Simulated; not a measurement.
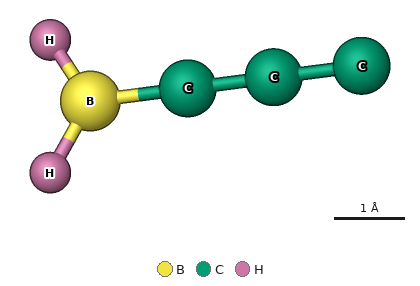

The structure as given in the input (ball-and-stick view, seen at a tilt).

Geometry relaxation of C3H2B

- system: C3H2B, multiplicity 2
- method: UKS PBE0-D4/def2-TZVP

**The input**
```yaml
crystal:
  periodic: [false, false, false]
  atoms:
    - {symbol: B, position_ang: [0.138812, 1.171864, -0.170397]}
    - {symbol: C, position_ang: [-0.180152, -1.534457, 0.223789]}
    - {symbol: C, position_ang: [-0.030726, -0.266064, 0.039013]}
    - {symbol: C, position_ang: [-0.333280, -2.833978, 0.413211]}
    - {symbol: H, position_ang: [0.632267, 1.576096, -1.206700]}
    - {symbol: H, position_ang: [-0.219114, 1.952909, 0.691393]}
basis:
  gaussian: {orbitals: def2-TZVP}
magnetization: {spin_polarized: true, initial_magnetization: 1}
hamiltonian: {xc: pbe0, dispersion: d4}
relax: {f_tol: 0.005, max_steps: 200}
```

Run as:
```bash
dft run in.yaml --threads 2 --pin off --events-out ev --progress --plain --max-ram 4352MiB
```

**What the program printed**
```
Functional definition: PBE0
  name "PBE0"
  cite "Adamo & Barone, J. Chem. Phys. 110, 6158 (1999) doi:10.1063/1.478522"
  cite "Perdew, Burke & Ernzerhof, Phys. Rev. Lett. 77, 3865 (1996) doi:10.1103/PhysRevLett.77.3865"
  parent pbe
  parameter a = 0.25
  parameter kappa = 0.804
  parameter beta = 0.06672455060314922
  exchange = (1 - a)*pbe_x(kappa = kappa, mu = beta*pi^2/3) + a*exact_x
  correlation = pbe_c(beta = beta)
797 factors; their error is unknown
mean field evaluation 1: about -3806.8447 eV, gradient 2.4e1 eV
mean field evaluation 2: about -3804.6184 eV, gradient 3.1e1 eV
mean field evaluation 4: about -3809.6694 eV, gradient 4.8e0 eV
mean field evaluation 8: about -3809.8089 eV, gradient 1.9e-1 eV
mean field evaluation 16: about -3809.8122 eV, gradient 6.4e-4 eV
mean field evaluation 32: about -3809.6843 eV, gradient 1.3e0 eV
mean field -3809.81221750 eV, -140.0080166096 hartree, gradient 2.0e-5 eV, S^2 0.768219; 4 other end points of the search recorded, 0 dependent functions left out
the calculation of the forces begins
reference -3809.81224847 eV, -140.0080177476 hartree; 13, 12 occupied and 123, 124 virtual orbitals, 797 factors
relax step   1: F+E_penalty+E_count = -3809.88834738 eV  Δ(F+E_penalty+E_count) = +0.000e0 eV  max|allowed force component| = 1.422e0 eV/Å  Δτ_max = 0.0000 Å  (70 SCF iters, accepted)
these checks for a lower state are left out or cut short: starts, cluster_reference, orbital_swaps, neighbouring_geometries, increment
797 factors; their error is unknown
mean field -3809.85393066 eV, -140.0095495402 hartree, gradient 1.1e-5 eV, S^2 0.767364; 0 other end points of the search recorded, 0 dependent functions left out
the calculation of the forces begins
reference -3809.85396166 eV, -140.0095506791 hartree; 13, 12 occupied and 123, 124 virtual orbitals, 797 factors
relax step   2: F+E_penalty+E_count = -3809.93055472 eV  Δ(F+E_penalty+E_count) = -4.221e-2 eV  max|allowed force component| = 2.095e-1 eV/Å  Δτ_max = 0.0331 Å  (46 SCF iters, accepted)
these checks for a lower state are left out or cut short: starts, cluster_reference, orbital_swaps, neighbouring_geometries, increment
797 factors; their error is unknown
mean field -3809.85543215 eV, -140.0096047189 hartree, gradient 2.3e-5 eV, S^2 0.767155; 0 other end points of the search recorded, 0 dependent functions left out
the calculation of the forces begins
reference -3809.85546315 eV, -140.0096058581 hartree; 13, 12 occupied and 123, 124 virtual orbitals, 797 factors
relax step   3: F+E_penalty+E_count = -3809.93216544 eV  Δ(F+E_penalty+E_count) = -1.611e-3 eV  max|allowed force component| = 5.429e-2 eV/Å  Δτ_max = 0.0088 Å  (47 SCF iters, accepted)
these checks for a lower state are left out or cut short: starts, cluster_reference, orbital_swaps, neighbouring_geometries, increment
797 factors; their error is unknown
mean field -3809.85566015 eV, -140.0096130976 hartree, gradient 1.7e-5 eV, S^2 0.767149; 0 other end points of the search recorded, 0 dependent functions left out
the calculation of the forces begins
reference -3809.85569115 eV, -140.0096142368 hartree; 13, 12 occupied and 123, 124 virtual orbitals, 797 factors
relax step   4: F+E_penalty+E_count = -3809.93239276 eV  Δ(F+E_penalty+E_count) = -2.273e-4 eV  max|allowed force component| = 1.508e-2 eV/Å  Δτ_max = 0.0075 Å  (48 SCF iters, accepted)
these checks for a lower state are left out or cut short: starts, cluster_reference, orbital_swaps, neighbouring_geometries, increment
797 factors; their error is unknown
mean field -3809.85568649 eV, -140.0096140656 hartree, gradient 1.8e-5 eV, S^2 0.767157; 0 other end points of the search recorded, 0 dependent functions left out
the calculation of the forces begins
reference -3809.85571749 eV, -140.0096152048 hartree; 13, 12 occupied and 123, 124 virtual orbitals, 797 factors
relax step   5: F+E_penalty+E_count = -3809.93241373 eV  Δ(F+E_penalty+E_count) = -2.097e-5 eV  max|allowed force component| = 1.193e-3 eV/Å  Δτ_max = 0.0015 Å  (51 SCF iters, accepted)
797 factors; their error is unknown
mean field evaluation 64: about -3809.8557 eV, gradient 1.6e-4 eV
```

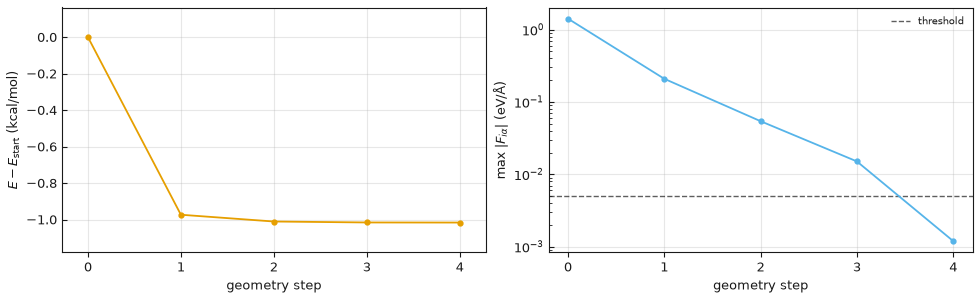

Progress of the relaxation, step by step (the first geometry is step 0 here and step 1 in the log).

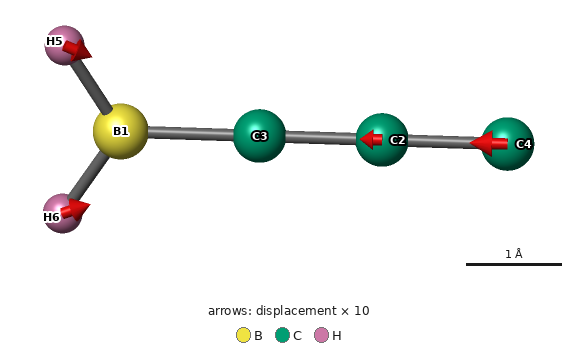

The starting structure with the displacements as red arrows, magnified 10 times (ball-and-stick view, seen at a tilt). The two geometries are laid on each other by the best rigid fit. The energy falls by 1.02 kcal/mol in 4 geometry steps. The largest force component goes from 1.4 to 0.0012 eV/Å. The atom that moves furthest after the best rigid fit is C4 (0.041 Å). Largest moves by element: C 0.041 Å, H 0.032 Å, B 0.006 Å. Among the contacts that change: C2–C3 1.290 → 1.267 Å, B1–H5 1.217 → 1.194 Å, C2–C4 1.322 → 1.305 Å, B1–C3 1.463 → 1.457 Å. (Atoms are counted from 1 in the order of the input.)

```
mean field -3809.85568649 eV, -140.0096140656 hartree, gradient 1.9e-5 eV, S^2 0.767157; 3 other end points of the search recorded, 0 dependent functions left out
the calculation of the forces begins
reference -3809.85571749 eV, -140.0096152048 hartree; 13, 12 occupied and 123, 124 virtual orbitals, 797 factors
Total energy: -3809.93244473 eV, -140.0124348787 hartree
Atom 0 at     0.136964     1.166336    -0.170130 Å, force     0.000094    -0.000860     0.000205 eV/Å
Atom 1 at    -0.177372    -1.510941     0.220381 Å, force    -0.000125     0.001100    -0.000198 eV/Å
Atom 2 at    -0.031160    -0.265846     0.038781 Å, force    -0.000117    -0.001193     0.000151 eV/Å
Atom 3 at    -0.328216    -2.794034     0.407539 Å, force     0.000223     0.000639    -0.000067 eV/Å
Atom 4 at     0.624160     1.549377    -1.190304 Å, force     0.000296     0.000007    -0.000790 eV/Å
Atom 5 at    -0.216569     1.921478     0.684042 Å, force    -0.000371     0.000306     0.000699 eV/Å
Dipole moment:     0.063227     0.538106    -0.078492 e Å
```

**Trajectory as extended XYZ (Å, eV, eV/Å), 5 frames, from step=1 to step=5**
```
6
Properties=species:S:1:pos:R:3:forces:R:3 step=1 energy=-3809.88835
B     0.1388    1.1719   -0.1704    0.0260   0.3338  -0.0546
C    -0.1802   -1.5345    0.2238    0.0808   0.6829  -0.0992
C    -0.0307   -0.2661    0.0390   -0.1645  -1.4222   0.2085
C    -0.3333   -2.8340    0.4132    0.1202   1.0214  -0.1490
H     0.6323    1.5761   -1.2067   -0.2026  -0.2321   0.4291
H    -0.2191    1.9529    0.6914    0.1401  -0.3838  -0.3349
6
Properties=species:S:1:pos:R:3:forces:R:3 step=2 energy=-3809.93055
B     0.1350    1.1660   -0.1709    0.0362   0.1341  -0.0104
C    -0.1779   -1.5151    0.2209    0.0045   0.0450  -0.0068
C    -0.0321   -0.2668    0.0386   -0.0297  -0.2095   0.0282
C    -0.3284   -2.8015    0.4089    0.0244   0.2054  -0.0299
H     0.6274    1.5552   -1.1938   -0.0670  -0.0657   0.1193
H    -0.2161    1.9286    0.6867    0.0316  -0.1093  -0.1005
6
Properties=species:S:1:pos:R:3:forces:R:3 step=3 energy=-3809.93217
B     0.1424    1.1655   -0.1675   -0.0543   0.0152  -0.0274
C    -0.1772   -1.5108    0.2204   -0.0014  -0.0248   0.0044
C    -0.0289   -0.2662    0.0399    0.0172   0.0191   0.0039
C    -0.3300   -2.7938    0.4067   -0.0010  -0.0029   0.0001
H     0.6209    1.5499   -1.1912    0.0217  -0.0041   0.0052
H    -0.2193    1.9218    0.6821    0.0178  -0.0024   0.0138
6
Properties=species:S:1:pos:R:3:forces:R:3 step=4 energy=-3809.93239
B     0.1356    1.1661   -0.1707    0.0151   0.0037   0.0060
C    -0.1773   -1.5108    0.2204   -0.0016  -0.0099   0.0013
C    -0.0313   -0.2660    0.0387   -0.0031   0.0121  -0.0038
C    -0.3280   -2.7938    0.4076   -0.0004  -0.0074   0.0012
H     0.6246    1.5495   -1.1896   -0.0026  -0.0003  -0.0076
H    -0.2158    1.9214    0.6839   -0.0073   0.0018   0.0029
6
Properties=species:S:1:pos:R:3:forces:R:3 step=5 energy=-3809.93241
B     0.1370    1.1663   -0.1701    0.0001  -0.0009   0.0002
C    -0.1774   -1.5109    0.2204   -0.0001   0.0011  -0.0002
C    -0.0312   -0.2658    0.0388   -0.0001  -0.0012   0.0002
C    -0.3282   -2.7940    0.4075    0.0002   0.0006  -0.0001
H     0.6242    1.5494   -1.1903    0.0003   0.0000  -0.0008
H    -0.2166    1.9215    0.6840   -0.0004   0.0003   0.0007
```

**Summary**

| quantity | value |
| --- | --- |
| outcome | converged |
| total energy | −3809.9324 eV |
| mean-field energy | −3809.8557 eV |
| dispersion energy | −0.0767 eV |
| ⟨S²⟩ | 0.767 |
| SCF solution under orbital rotations | stable |
| largest force (length of the vector) at the end | 0.001 eV/Å |
| dipole moment | 2.63 D |
| hardware | 2 threads of Arm Neoverse V2, 23 GiB of memory available, shared host |
| wall time | 20 s (CPU time 38 s) |
| peak memory | 0.24 GiB |
